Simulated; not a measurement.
# V_N (site 1) (+1) in a 120-atom cell of Be3N2 (P6_3/mmc), part 2 of 2

Aim: the structure, spin and electronic states of V_N (site 1) in Be3N2 (P6_3/mmc) with charge +1. The model is a cell of 120 host atoms with 1 N taken out.

Plane-wave PAW DFT, PBEsol; relaxation and single points of a defect supercell at fixed charge in a uniform background.

So far: Set-up; Relaxing the atoms, PBEsol.

## Step 3: Single point on the relaxed structure

Level of this step: plane-wave PAW DFT, PBEsol; single point of a charged defect supercell on the structure relaxed with PBEsol.

The relaxed structure is kept and the sampling changed to a 2×2×2 shifted mesh. This run also reports how far each state near the gap is spread.

The sampling is now a 2×2×2 shifted mesh.

qp1.point/input.yaml

```yaml
crystal:
  checkpoint: "../qp1.relax.run"
  host: checkpoint
total_charge: 1
basis:
  ecutwfc: 420
  xc_grid: 2
hamiltonian:
  xc: pbesol
kpoints:
  mp_grid: { grid: [2, 2, 2], shift: [0.5, 0.5, 0.5] }
scf:
  occupations: { method: fermi_dirac, width: 0.01 }
  max_iter: 100
output:
  forces: true
  eigenvalues: true
  charged_corrections:
    epsilon: [4.54, 4.54, 5.47]
    static_epsilon: [11.71, 11.71, 32.82]
    defect_position: [0.5, 0.5, 0.5]
  eigenstates: { localisation: true }
  populations: true
  band_densities: [{ bands: [v1, v1] }, { bands: [c1, c1] }]
  write_density: true
  write_potential: true
  volumetric_format: npy
checkpoint:
  read: "../qp1.relax.run"
  write: "../qp1.point.run"
  compress: false
  write_wavefunctions: false
  write_every: 100000
```

Command:

```bash
dft run input.yaml --threads 4 --pin off --max-ram 7536MiB --backend cpu --events-out ev --progress --plain --runs-dir out
```

Numbers of over 12 decimals in the logs are rounded to 6 here.

The program printed:

```text
[...]
crystal.checkpoint: the structure is that of <dir>, a `relax` run, at its step 6: its result, under pbesol at a charge of 1 e; 119 atoms read, 0 with a starting moment; crystal.structure_sha256 for this input is
[...]
Crystal: 119 atoms, lattice volume = 812.349 Å³
Basis set: ecut = 420 eV, 15933 PW (Γ), exchange–correlation on 144×144×144 points (8 copies of the dense FFT grid, shifted against one another)
Bands: 308, of which v1, the nominal top of the filled ones, is band 189 counted from 1 (188 counted from 0)
Symmetry: 1 space group operations
[...]
k-points: 4 of 8 (time reversal used)
[...]
iter 1 solved again at ethr=2.47e-7 eV; its pass at ethr=3.10e-3 eV (dr2=9.35e-4 eV) is discarded
[...]
SCF iter   6: F=-24433.482200 eV  HF=-24433.482200 eV  |F-HF|=2.98e-9  |Δ(HF+E_count)|=   1.37e-8  Δρ=6.22e-7  dr2=3.97e-9  ethr=1.30e-11  ⟨swp⟩=21.2  Hψ=9335  notcnv=0
SCF 1 converged in 6 iterations: F = -24433.482200 eV  dr2 = 3.97e-9
[...]
SCF converged after 6 iterations
Free energy (F): -24433.482200 eV
[...]
Internal energy: -24433.482200 eV  (E = F + TS)
E sigma→0 (E₀):  -24433.482200 eV
Fermi energy:    9.836927 eV
[...]
--- Forces (eV/Å), atoms counted from 1 ---
  atom   1  Be    -0.00033527    -0.00418739     0.00087478
  atom   2  Be     0.00024721    -0.00559821    -0.00131165
  [... 3 atoms left out ...]
  atom   6  Be     0.00040628    -0.01136082    -0.00993041
  [... 16 atoms left out ...]
  atom  23  N      0.02140177     0.00109448     0.01265262
  [... 18 atoms left out ...]
  atom  42  Be    -0.00331964    -0.01255703    -0.00393462
  [... 11 atoms left out ...]
  atom  54  N      0.00970090     0.00156151     0.00045682
  [... 15 atoms left out ...]
  atom  70  Be     0.00276496    -0.00895590    -0.00340437
  [... 23 atoms left out ...]
  atom  94  Be    -0.00530384     0.01002142     0.00421001
  atom  95  Be     0.00432833     0.01078393     0.00426250
  [... 5 atoms left out ...]
  atom 101  Be     0.00075808     0.01198264     0.00771984
  [... 1 atom left out ...]
  atom 103  Be     0.00018238     0.00237608    -0.00768976
  [... 2 atoms left out ...]
  atom 106  Be     0.00028738    -0.00266163     0.00790611
  [... 13 atoms left out ...]
  max |Σ_I F_I| component: 3.11e-5 eV/Å
[...]
F Makov-Payne    = n/a  (the rows are of the electrons' constant alone; dft place-levels tells what screens the charge)
[...]
--- Band table (eV) ---
[...]
[... further k-points left out ...]
--- Löwdin populations: 119 sites ---
  site symbol       q [e]
     0     Be      0.5201
     1     Be      0.5197
  [... 3 atoms left out ...]
     5     Be      0.6198
  [... 16 atoms left out ...]
    22      N      6.7933
  [... 18 atoms left out ...]
    41     Be      0.6200
  [... 11 atoms left out ...]
    53      N      6.7939
  [... 15 atoms left out ...]
    69     Be      0.6198
  [... 23 atoms left out ...]
    93     Be      0.6202
    94     Be      0.6201
  [... 5 atoms left out ...]
   100     Be      0.6200
  [... 1 atom left out ...]
   102     Be      0.5417
  [... 2 atoms left out ...]
   105     Be      0.5417
  [... 13 atoms left out ...]
  spilling = 0.050596 (of n_electrons = 378.000000)
--- Band densities, each state counted as filled ---
  window                                       electrons  max residual (eV)  cut levels
  bands: [v1, v1]                               2.000000             3.0e-9           0
  bands: [c1, c1]                               2.000000             1.7e-5           0
```

Wall time 2.4 min (4 threads of Arm Neoverse V1, shared host); peak memory 4.6 GiB; 8.3 min of CPU time.

The column dr2 measures how far the density is from self-consistency, as an energy; F and HF (Harris–Foulkes) agree once it is small.

Under PBEsol at a 2×2×2 shifted mesh the largest force component on this structure is 0.11 eV/Å, so it isn't at rest in these settings.

States next to the filling edge at the first k-point, on the run's own zero (eigenstates.tsv). The participation number counts the atoms that a state is spread over, of 119; bands count from 0.

| spin | band | energy (eV) | occupation | participation | largest share on | share |
| --- | --- | --- | --- | --- | --- | --- |
| both | 183 | 7.139 | 2.00 | 48.5 | N26 | 0.04 |
| both | 184 | 7.187 | 2.00 | 60.7 | N26 | 0.04 |
| both | 185 | 7.223 | 2.00 | 66.5 | N53 | 0.02 |
| both | 186 | 7.241 | 2.00 | 54.8 | N59 | 0.03 |
| both | 187 | 7.517 | 2.00 | 60.3 | N26 | 0.03 |
| both | 188 | 8.151 | 2.00 | 24.0 | Be94 | 0.07 |
| both | 189 | 11.557 | 0.00 | 26.6 | Be6 | 0.09 |
| both | 190 | 11.741 | 0.00 | 17.4 | Be70 | 0.11 |
| both | 191 | 11.788 | 0.00 | 21.6 | Be103 | 0.10 |
| both | 192 | 12.210 | 0.00 | 108.0 | Be11 | 0.01 |
| both | 193 | 12.228 | 0.00 | 85.5 | Be14 | 0.02 |

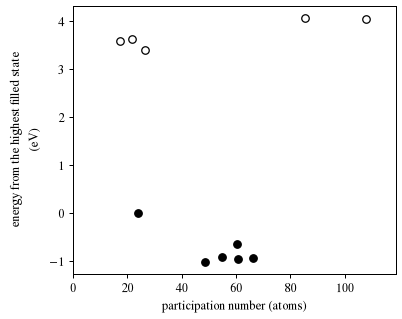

States next to the filling edge at the first k-point: energy against spread. Filled marks are occupied, open marks empty.

Under PBEsol at the first k-point of a 2×2×2 shifted mesh, the highest filled state is spread over 24 of 119 atoms, and the lowest empty one, 3.41 eV above it, is spread over 27 of 119 atoms.

Löwdin populations of the atoms near the centre, and their excess over far atoms of the same element, which can also hold differences between inequivalent host sites (the log counts sites from 0):

| atom | distance from the centre (Å) | electrons | excess |
| --- | --- | --- | --- |
| Be6 | 1.93 | 0.620 | 0.100 |
| Be42 | 1.93 | 0.620 | 0.101 |
| Be94 | 1.93 | 0.620 | 0.101 |
| Be70 | 1.93 | 0.620 | 0.100 |
| Be95 | 1.93 | 0.620 | 0.101 |
| Be101 | 1.93 | 0.620 | 0.101 |
| Be106 | 2.35 | 0.542 | 0.022 |
| Be103 | 2.36 | 0.542 | 0.022 |

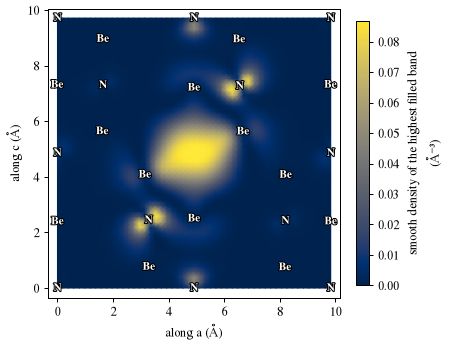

Smooth density of the highest filled band in the ac plane at fractional y = 0.500, through the centre, with atoms of Be and N within 0.45 Å of it.

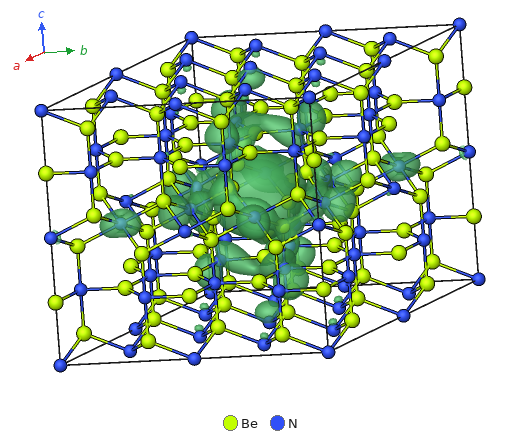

Surface of smooth density of the highest filled band = 0.0082 Å⁻³, which holds about 70 % of the integral of its size.

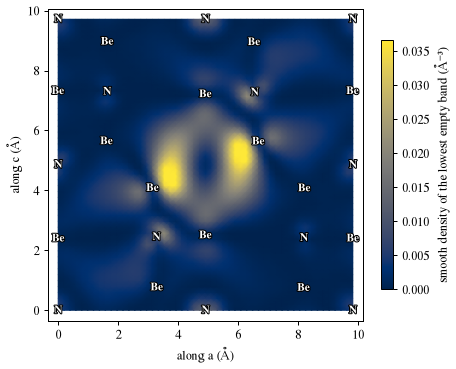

Smooth density of the lowest empty band in the ac plane at fractional y = 0.500, through the centre, with atoms of Be and N within 0.45 Å of it.

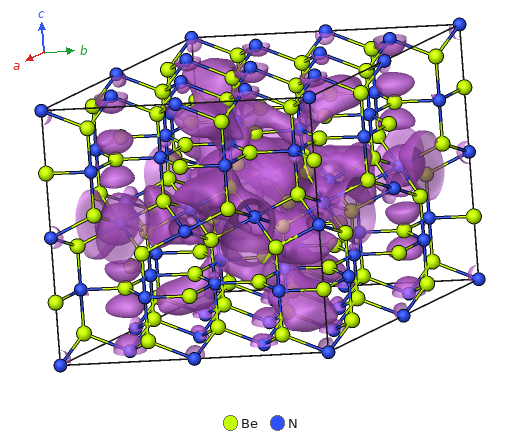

Surface of smooth density of the lowest empty band = 0.0029 Å⁻³, which holds about 70 % of the integral of its size.

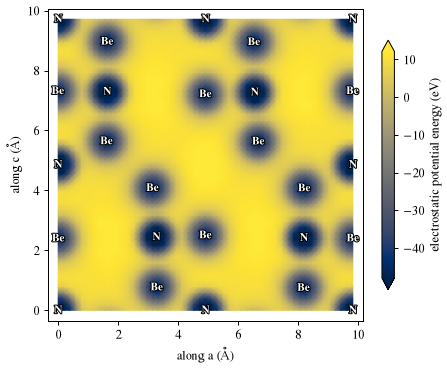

Electrostatic potential energy in the ac plane at fractional y = 0.500, through the centre, with atoms of Be and N within 0.45 Å of it. With pseudopotentials it is smooth inside the atoms' cores, unlike the true potential.

From the caveats of place-levels on the PBEsol run of this state at a 2×2×2 shifted mesh, each cut to its opening words:

- charge +1: it parts from the run at its places by a charge that spreads by about 2.4 Å along one vector (1.5 Å or more is wide), by its potential at epsilon [4.54, 4.54, [...]

## Step 4: What came out

| Property | Result |
| --- | --- |
| charge | +1 |
| total moment | none, the run has no spin polarisation |
| energy gained in the first finished relaxation of this state as set up | 3.10 eV, from the randomly displaced start |
| largest displacement from the ideal sites | 0.13 Å |
| atoms nearest to the centre | Be 1.93, Be 1.93, Be 1.93, Be 1.93, Be 1.93, Be 1.93 Å |
| highest filled state at the first k-point | spread over 24 of 119 atoms |
| lowest empty state at the first k-point | 3.41 eV above it, spread over 27 of 119 atoms |

At charge +1 the cell relaxes by 3.10 eV from its start (a figure that depends in part on that start) in its first finished relaxation; after the last one (PBEsol) atoms stand up to 0.13 Å from the ideal sites; at the first k-point the highest filled state is spread over 24 of 119 atoms and the lowest empty one lies 3.41 eV above it. place-levels (PBEsol) holds charge +1 at 0 μB, and puts (+2/+1) at 0.34 eV (no change of the lowest state) and (+1/0) at 3.34 eV above the valence top, with a gap of 3.25 eV. The energy fell by 3.096 eV from the randomly displaced start; against the sites as typed, Be6 ends farthest off, by 0.13 Å, once the mean shift is taken out. Against a neutral run at the same places, place-levels reads the difference in charge as wide (2.35 Å where it is widest against the cell, wide from 1.47 Å); the carrier so read can be that of either run. Limits: PBEsol makes the gap too small and tends to spread out bound carriers; force components of up to 0.11 eV/Å remain in a run at the final settings.

[Logs are printed without paths, hosts, clocks, repeated set-up lines and the standing remarks that a program may print on its own settings, such as how far it seeks lower states.]

[Hosts, paths, dates, database ids (printed as entryN), source tags and the programs' standing remarks are cut or masked in the printed files.]

[A defect's name tells the site on which it was built; relaxed atoms can leave that site.]

[For some hosts the program warned that the k-mesh of the response run may be too coarse for force constants and the static dielectric constant; such warnings are not shown here.]
